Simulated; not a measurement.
# Which transitions make the dielectric constant of BN?

Qingsongite (BN) in the cubic space group F4̄3m; a = 3.615 Å. The response was computed with PBE, for independent particles, on a mesh of 16 × 16 × 16 k-points, with Gaussian lines of 0.74 eV full width.

By the Kramers–Kronig relation, ε₂ at all energies fixes ε₁ at zero, which with the ions held still is ε∞.

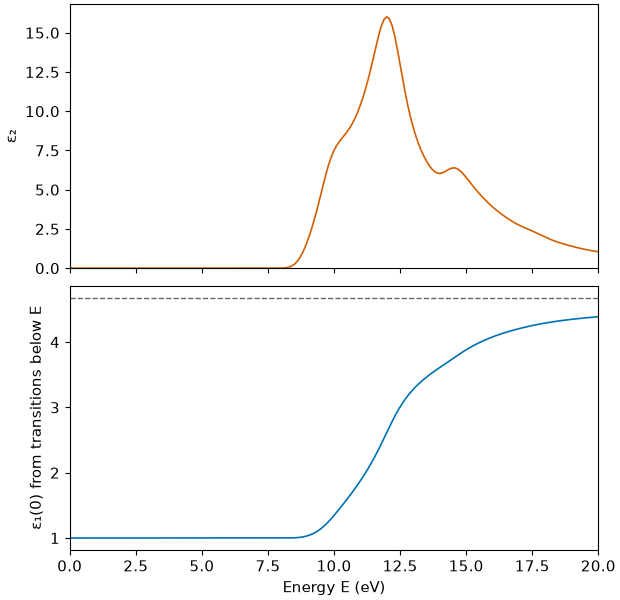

The lower curve adds up the transitions by ε₁(0) = 1 + (2/π) ∫ ε₂(E)/E dE, from zero to the energy on the axis. The dashed line marks where the run's own curve of ε₁ starts, 4.67. Transitions to still higher bands, which that curve lacks, take ε∞ to 4.71. Half of what exceeds 1 is reached at 12.3 eV; transitions above 15 eV add 0.83. The integral ends at 4.39, so a small part comes from transitions beyond the plot. Weighted with E instead of 1/E, the same integral counts electrons: up to 20 eV it comes to 4.7 electrons for each BN.

Without local fields ε∞ as a rule comes out larger than with them. Excitons are missing, so measured absorption is stronger near its onset. PBE as a rule gives too small a gap, and with it too large a dielectric constant.

Run time: 0.81 s on 16 threads of Arm Neoverse V2, shared host (SCF and optical response, PBE, BN, 2 atoms, k-mesh 6×6×6, cutoff 420 eV, dense mesh 16×16×16).
